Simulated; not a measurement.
**Single-point calculation of CrAgO2**

System: CrAgO2 (R-3m, 4 atoms in the cell).
Method: DFT PBE+D3(BJ), scalar-relativistic, plane waves, PAW, spin-polarised.

The structure derives from an entry of the Crystallography Open Database. It belongs to a series of runs on one base structure; here: input drawn at random. Figures and captions count atoms from 1; the log counts them from 0 in places.

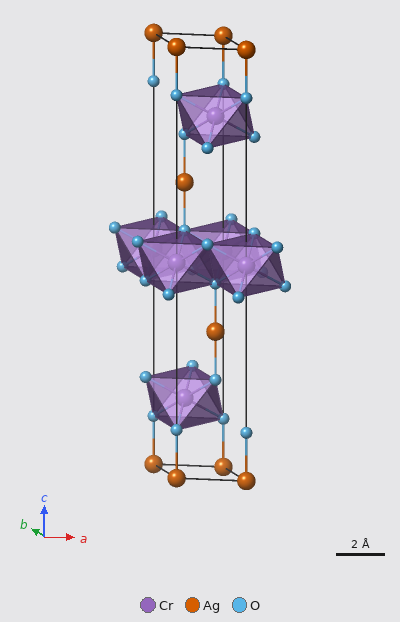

Fig. 1: The structure (polyhedral view of the cell 3 times as large as that of the calculation, set on its symmetry axes, seen slightly off an axis; polyhedra are completed across the faces of the cell).

## Results in brief

```csv
quantity,value
outcome,converged
space group (tolerance 0.01 Å),R-3m (166)
electrons treated,45
free energy,−12104.5926 eV
Fermi energy,13.323 eV
gap on the k-point mesh,0.64 eV
net moment of the cell,3.00 μB
integrated absolute moment,3.06 μB
pressure,0.54 GPa
largest force (length of the vector),0.599 eV/Å
hardware,"1 thread of an x86-64 CPU, shared host"
wall time,15 s
peak memory,0.39 GiB
```

Semilocal DFT without U tends to delocalise the d electrons of such compounds and to underestimate the gap.

## The input
```yaml
crystal:
  lattice:
    - [1.4925009028, 0.861695798, 6.17]
    - [-1.4925009028, 0.861695798, 6.17]
    - [0.0, -1.723391596, 6.17]
  atoms:
    - { symbol: Cr, position: [0.5, 0.5, 0.5], spin: 2.64 }
    - { symbol: Ag, position: [0.0, 0.0, 0.0] }
    - { symbol: O, position: [0.1119, 0.1119, 0.1119] }
    - { symbol: O, position: [0.8881, 0.8881, 0.8881] }
basis:
  ecutwfc: 420
kpoints:
  mp_grid: { grid: [6, 6, 6] }
hamiltonian:
  xc: pbe
  dispersion: d3bj
scf:
  occupations: { method: gaussian, width: 0.1 }
  lower_state_search: "off"
output:
  forces: true
  stress: true
  eigenvalues: true
  populations: true
magnetization:
  spin_polarized: true
```

Launch command:
```bash
dft run input.yaml --threads 1 --pin off --max-ram 1331MiB --backend cpu --events-out ev --progress --plain --runs-dir out
```

## Log
```
basis.fft_grid_basis auto: the FFT boxes are laid along the combinations [[1, 0, -1], [0, 1, -1], [0, 0, 1]] of the cell's own vectors, 2.985, 2.985 and 6.406 Å long. The dense box has 20×20×45 points. Along the cell's own vectors, as sized, it would have 45×45×45, 5.06 times as many. Of the 12 symmetry operations that the crystal satisfies within crystal.symmetry.tolerance (time reversal apart; of a slab, those that keep its plane) the dense box along the cell's own vectors carries 12, and the one as laid loses 8 of those. basis.fft_grid_basis: typed keeps the cell's own vectors: state it where this run's energies or levels are differenced outside the engine with another run's, or held beside a run that keeps those vectors.
Engine: dft, x86_64-unknown-linux-gnu
Pseudopotentials: kind: paw
Pseudopotential: Cr, paw, valence charge 14, recommended cutoff 420 eV (normal), Cr.paw
Pseudopotential: Ag, paw, valence charge 19, recommended cutoff 420 eV (normal), Ag.paw
Pseudopotential: O, paw, valence charge 6, recommended cutoff 420 eV (normal), O.paw
Functional definition: PBE
  parameter kappa = 0.804
  parameter beta = 0.06672455060314922
  exchange = pbe_x(kappa = kappa, mu = beta*pi^2/3)
  correlation = pbe_c(beta = beta)
Crystal: 4 atoms, lattice volume = 47.611 Å³
Basis set: ecut = 420 eV, 915 PW (Γ), FFT grids on a1−a3, a2−a3, a3, exchange–correlation on 40×40×90 points (8 copies of the dense FFT grid, shifted against one another)
Bands: 29, of which v1, the nominal top of the filled ones, is band 23 counted from 1 (22 counted from 0)
Symmetry: 12 space group operations
Space group: R-3m (ITA 166), of the structure as read, at distance tolerance 3.6e-5 Å
Magnetic group: BNS 166.97 (UNI 1327), of the structure as read, at distance tolerance 3.6e-5 Å
k-points: 32 of 216
Non-local potential: Cr, projectors of the file, l = 0: 3, l = 1: 2, l = 2: 3, l = 3: 1
Non-local potential: Ag, projectors of the file, l = 0: 3, l = 1: 2, l = 2: 2, l = 3: 1
Non-local potential: O, projectors of the file, l = 0: 2, l = 1: 2, l = 2: 1
PAW form: soft (Blöchl's): semilocal exchange-correlation on the pseudo side does not see the compensation charge
PAW one-centre angular grid: Cr, 590 points (default); XC on 64 Gauss nodes
PAW one-centre angular grid: Ag, 590 points (default); XC on 64 Gauss nodes
PAW one-centre angular grid: O, 110 points (default); XC on 64 Gauss nodes
Initial density: superposition of atomic densities (chi_scale 0.1, normalization cell, long waves kept (reshape's long-wave potential 0.55 eV rms))
Starting moments: Σ|m| = 2.64 μB on 1 of 4 sites
Initial wavefunctions: pseudopotential atomic-orbital guess
Functional: x = pbe(κ = 0.804, μ = 0.2195149727645171), c = pbe(β = 0.06672455060314922)
SCF iter   1: F=—  HF=-12104.634100 eV  |F-HF|=—  |Δ(HF+E_count)|=         —  Δρ=8.28e-2 (↑8.28e-2 ↓3.53e-2)  dr2=1.06e1  dr2_m=5.72e-1  M=2.057 μB ∫|m|=2.310 μB  β_m=0.30  ethr=3.10e-3  ⟨swp⟩=4.7  Hψ=6263  notcnv=0
preconditioner: auto → Kerker (q_TF=auto, 2.703 Å⁻¹)  [metal: Δε(μ)=0.009 eV  Ē_g=11.003 eV  σ=0.100 eV  W_gap=0.05  n_scr=16 (ndim 8)  ℏωp=29.0 eV  f_vac=0.000  D(μ)=4.92/eV (n_scr^D=56)]
spin=Collinear: Kerker preconditioning applied to the charge; magnetization (m = ρ↑ − ρ↓) channel mixes plain (no charge-response kernel on spin).
SCF iter   2: F=—  HF=-12104.342631 eV  |F-HF|=—  |Δ(HF+E_count)|=   2.91e-1  Δρ=3.97e-2 (↑3.97e-2 ↓2.75e-2)  dr2=8.35e-1  dr2_m=2.42e-1  M=2.988 μB ∫|m|=3.047 μB  β_m=1.00  ethr=3.10e-3  ⟨swp⟩=2.5  Hψ=3829  notcnv=0  defer=64
preconditioner: auto → none  [insulator: Δε(μ)=0.229 eV  Ē_g=10.435 eV  σ=0.100 eV  W_gap=0.88  n_scr=16 (ndim 8)  ℏωp=29.0 eV  f_vac=0.000  D(μ)=0.23/eV (n_scr^D=0)  ε∞_Penn≈8.7]
SCF iter   3: F=—  HF=-12104.397673 eV  |F-HF|=—  |Δ(HF+E_count)|=   5.50e-2  Δρ=1.61e-2 (↑1.61e-2 ↓1.36e-2)  dr2=2.11e-1  dr2_m=5.37e-3  M=3.000 μB ∫|m|=3.070 μB  β_m=1.00  ethr=1.86e-3  ⟨swp⟩=2.4  Hψ=3327  notcnv=0  defer=75
SCF iter   4: F=—  HF=-12104.482505 eV  |F-HF|=—  |Δ(HF+E_count)|=   8.48e-2  Δρ=9.54e-3 (↑9.54e-3 ↓8.85e-3)  dr2=6.82e-2  dr2_m=3.45e-4  M=3.000 μB ∫|m|=3.073 μB  β_m=0.30  ethr=4.70e-4  ⟨swp⟩=2.1  Hψ=2744  notcnv=0  defer=76
Mixer restart at iter 4: flushing history
spin-set hold released at iteration 4 (site moments contracting): the magnetisation degrees of freedom join the quasi-Newton model from the next iteration; the mixer history was flushed
SCF iter   5: F=—  HF=-12104.534322 eV  |F-HF|=—  |Δ(HF+E_count)|=   5.18e-2  Δρ=7.27e-3 (↑7.27e-3 ↓6.22e-3)  dr2=2.67e-2  dr2_m=5.12e-4  M=3.000 μB ∫|m|=3.072 μB  β_m=0.54  ethr=1.52e-4  ⟨swp⟩=1.8  Hψ=1888  notcnv=0  defer=76
SCF iter   6: F=—  HF=-12104.617972 eV  |F-HF|=—  |Δ(HF+E_count)|=   8.36e-2  Δρ=1.01e-2 (↑1.01e-2 ↓5.95e-3)  dr2=1.80e-1  dr2_m=2.34e-3  M=3.000 μB ∫|m|=3.061 μB  β_m=0.41  ethr=5.94e-5  ⟨swp⟩=2.0  Hψ=3937  notcnv=0  defer=76
SCF iter   7: F=—  HF=-12104.592279 eV  |F-HF|=—  |Δ(HF+E_count)|=   2.57e-2  Δρ=1.13e-3 (↑9.84e-4 ↓1.13e-3)  dr2=1.24e-3  dr2_m=3.02e-5  M=3.000 μB ∫|m|=3.064 μB  β_m=0.40  ethr=5.94e-5  ⟨swp⟩=2.0  Hψ=3421  notcnv=0  defer=76
SCF iter   8: F=—  HF=-12104.592224 eV  |F-HF|=—  |Δ(HF+E_count)|=   5.55e-5  Δρ=4.80e-4 (↑4.80e-4 ↓2.92e-4)  dr2=1.62e-4  dr2_m=1.97e-5  M=3.000 μB ∫|m|=3.063 μB  β_m=0.43  ethr=2.75e-6  ⟨swp⟩=2.5  Hψ=3059  notcnv=0  defer=76
SCF iter   9: F=—  HF=-12104.592253 eV  |F-HF|=—  |Δ(HF+E_count)|=   2.91e-5  Δρ=1.64e-4 (↑1.64e-4 ↓1.29e-4)  dr2=1.03e-5  dr2_m=6.51e-6  M=3.000 μB ∫|m|=3.062 μB  β_m=0.55  ethr=3.59e-7  ⟨swp⟩=2.4  Hψ=2788  notcnv=0  defer=76
SCF iter  10: F=—  HF=-12104.592574 eV  |F-HF|=—  |Δ(HF+E_count)|=   3.21e-4  Δρ=7.17e-5 (↑6.68e-5 ↓7.17e-5)  dr2=1.33e-6  dr2_m=1.62e-6  M=3.000 μB ∫|m|=3.061 μB  β_m=0.62  ethr=2.29e-8  ⟨swp⟩=2.0  Hψ=3079  notcnv=0  defer=76
SCF iter  11: F=—  HF=-12104.592576 eV  |F-HF|=—  |Δ(HF+E_count)|=   1.39e-6  Δρ=4.17e-5 (↑4.17e-5 ↓1.81e-5)  dr2=5.13e-7  dr2_m=3.20e-7  M=3.000 μB ∫|m|=3.061 μB  β_m=0.65  ethr=2.96e-9  ⟨swp⟩=2.0  Hψ=3168  notcnv=0  defer=76
iter 12 did not close the SCF: its close was put off for a magnetic moment that had not settled (scf_convergence_deferred on its scf_iter line)
SCF iter  12: F=-12104.592576 eV  HF=-12104.592576 eV  |F-HF|=2.89e-9  |Δ(HF+E_count)|=   1.02e-7  Δρ=1.04e-5 (↑1.04e-5 ↓7.28e-6)  dr2=2.09e-8  dr2_m=2.98e-8  M=3.000 μB ∫|m|=3.060 μB  β_m=0.80  ethr=2.22e-10  ⟨swp⟩=7.2  Hψ=7623  notcnv=0
SCF iter  13: F=-12104.592576 eV  HF=-12104.592576 eV  |F-HF|=2.22e-10  |Δ(HF+E_count)|=   1.14e-8  Δρ=1.24e-6 (↑1.24e-6 ↓8.44e-7)  dr2=7.65e-10  dr2_m=2.67e-10  M=3.000 μB ∫|m|=3.060 μB  ethr=4.64e-11  ⟨swp⟩=1.3  Hψ=4896  notcnv=0
SCF 1 converged in 13 iterations: F = -12104.592576 eV  dr2 = 7.65e-10
  greatest PAW one-centre occupation: 1.000 electrons in one spin orbital (limit 2), on the Ag atom at site 1 (counted from 0), in its partial waves of l = 0
```

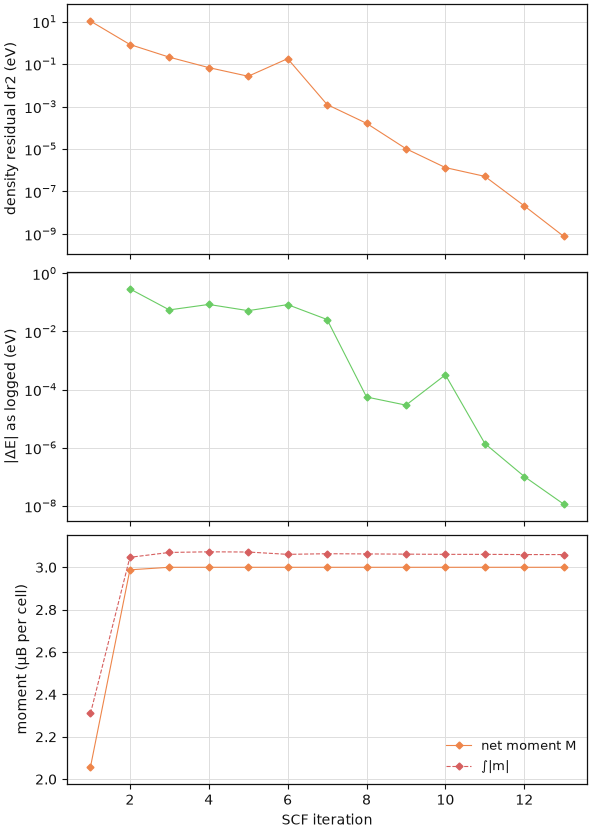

Fig. 2: Convergence of the self-consistent field: density residual dr2, size of the energy change and magnetic moment against the SCF iteration. The residual comes down, with one marked jump up, by a factor of about 7, at step 6. The net moment goes from 2.1 to 3.0 μB per cell.

```
SCF converged after 13 iterations
Magnetization: 3.0000 μB (24.0000 up, 21.0000 down)
Absolute magnetization: 3.0616 μB (∫|ρ↑−ρ↓|, with the PAW one-centre terms)
Spin contamination: 0.0197 ħ² per cell (⟨S²⟩ above its minimum at these occupations)
Per-site moments (μB) at R_I (Å): [(2.401141709414963, 0.824765783646912), (0.01526510941820504, 0.854398462499999), (0.007178883276487423, 0.824765783646912), (0.0071788832764874, 0.8247657836469126)]
Free energy (F): -12104.592576 eV
Harris-Foulkes:  -12104.592576 eV  (|F-HF|=2.22e-10)
Internal energy: -12104.592576 eV  (E = F + TS)
E sigma→0 (E₀):  -12104.592576 eV
Entropy (-TS):   -0.000000 eV (-0.000 meV/atom)
Fermi energy:    13.323055 eV
--- Per-component energies (eV) ---
  E_band       = -506.957922
  E_kinetic    = 1217.874674
  E_local      = -4610.022261  (includes V_loc(G=0)·N_el)
  E_nonlocal   = 258.429901
  E_hartree    = 1974.244544
  E_xc         = -470.190189
  E_vxc        = -598.788468  (∫ρ·V_xc dr)
  E_paw        = -5414.588269  (= ΣΔE_a)
  E_vpaw       = -722.947116  (= ΣTr[D̂ρ^β])
  E_aug_tail   = 0.005497  (compensation charges beyond the density's cutoff)
  E_ewald      = -5059.265804
  E_disp       = -1.080669  (pairwise vdW)
  E_smearing   = -0.000000  (= −TS)
  E_closure    = -0.000000  (closes the sum)
  Σ components = -12104.592576   (vs F -12104.592576, Δ=0.00e0)
--- Forces (eV/Å), atoms counted from 1 ---
  atom   1  Cr     0.00000000     0.00000000     0.00000000
  atom   2  Ag     0.00000000     0.00000000     0.00000000
  atom   3  O      0.00000000     0.00000000     0.59945470
  atom   4  O      0.00000000    -0.00000000    -0.59945470
  max |Σ_I F_I| component: 2.09e-30 eV/Å
--- Stress (GPa, compression-positive) ---
       -0.530090       0.000000       0.000000
        0.000000      -0.530090       0.000000
        0.000000       0.000000       2.693438
  P = ⅓ Tr σ = 0.5444 GPa (5.444 kbar)
--- Band table (eV; the first three rows and the last of 64) ---
  k-point 0 ↑: bands = ["-78.7973", "-59.9207", "-42.3331", "-42.2269", "-42.2269", "-31.2737", "-31.1993", "-31.1993", "-6.9953", "-5.5202", "4.9540", "7.2386", "7.3285", "7.3285", "8.6288", "8.6288", "9.1557", "9.6122", "9.6122", "10.3763", "10.3763", "11.8551", "11.8551", "12.0056", "14.4668", "15.9126", "15.9126", "18.5914", "20.9468"]
  k-point 1 ↑: bands = ["-78.7955", "-59.9159", "-42.3308", "-42.2480", "-42.2323", "-31.2658", "-31.2439", "-31.2092", "-6.7366", "-5.5499", "5.2709", "6.7661", "7.4902", "7.6654", "8.4749", "8.9354", "9.0444", "9.4222", "9.4386", "9.8290", "9.9734", "12.0686", "12.2009", "12.3381", "14.7382", "15.3763", "15.7910", "19.6805", "21.6797"]
  k-point 2 ↑: bands = ["-78.7920", "-59.9063", "-42.3260", "-42.2900", "-42.2431", "-31.3326", "-31.2494", "-31.2288", "-6.1699", "-5.6257", "5.8880", "6.2512", "7.2814", "7.7525", "7.8088", "8.5687", "8.7243", "9.6491", "9.7320", "10.0795", "10.3563", "12.0946", "12.6088", "12.6294", "14.8307", "15.3560", "15.7002", "21.3933", "21.5948"]
  k-point 31 ↓: bands = ["-78.7857", "-56.9581", "-42.3169", "-42.2165", "-42.2165", "-28.3208", "-28.3183", "-28.3183", "-6.7835", "-5.6575", "6.5857", "7.0769", "7.4723", "8.0316", "8.0316", "8.6512", "8.6512", "8.9087", "8.9087", "11.0548", "11.0548", "14.9308", "14.9308", "15.4105", "15.7361", "17.0918", "17.0918", "17.6931", "21.9238"]
--- Löwdin populations: 4 sites ---
  site symbol       q [e]    m [muB]
     0     Cr     12.7985     2.8400
     1     Ag     18.4632     0.0711
     2      O      6.7768     0.0200
     3      O      6.7768     0.0200
  spilling = 0.004102 (of n_electrons = 45.000000)
```

## File populations.tsv
```
# site	symbol	l	j	q_up	q_dn
# orbitals = lowdin
# n_electrons = 45.000000
# spilling = 0.004102
0	Cr	0_3S	-	0.995860	0.995830
0	Cr	0_4S	-	0.213799	0.179498
0	Cr	1_3P	-	2.995940	2.996128
0	Cr	2_3D	-	3.613657	0.807835
1	Ag	0_4S	-	0.996131	0.996002
1	Ag	0_5S	-	0.403230	0.338826
1	Ag	1_4P	-	2.997963	2.997880
1	Ag	2_4D	-	4.869826	4.863345
2	O	0_2S	-	0.885848	0.882327
2	O	1_2P	-	2.512559	2.496089
3	O	0_2S	-	0.885848	0.882327
3	O	1_2P	-	2.512559	2.496089
```

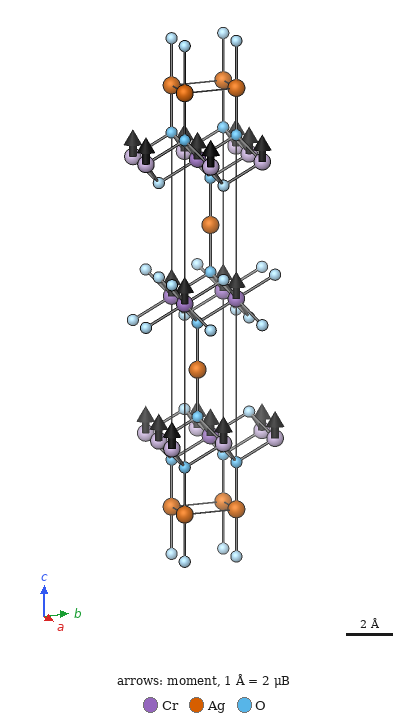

Fig. 3: Magnetic moments of the sites as black arrows (ball-and-stick view of the cell 3 times as large as that of the calculation, set on its symmetry axes, seen slightly off an axis; neighbours outside the cell are drawn fainter); small moments hardly show. The run is collinear, so the axis drawn is arbitrary. Site moments: Cr1 (2.40 μB). They are counted near the atoms and needn't add up to the moment of the cell. Atoms are counted from 1 in the order of the input.

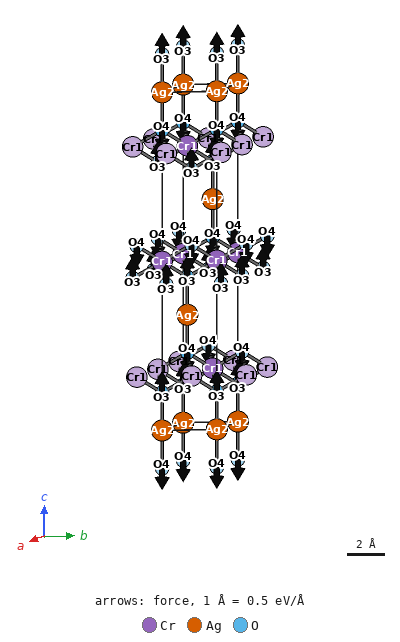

Fig. 4: Forces on the atoms as black arrows (ball-and-stick view of the cell 3 times as large as that of the calculation, set on its symmetry axes, seen slightly off an axis; neighbours outside the cell are drawn fainter; atoms are numbered from 1 in the order of the input). The largest act on O3, O4 (0.60 eV/Å). The geometry is not a stationary point of this energy.
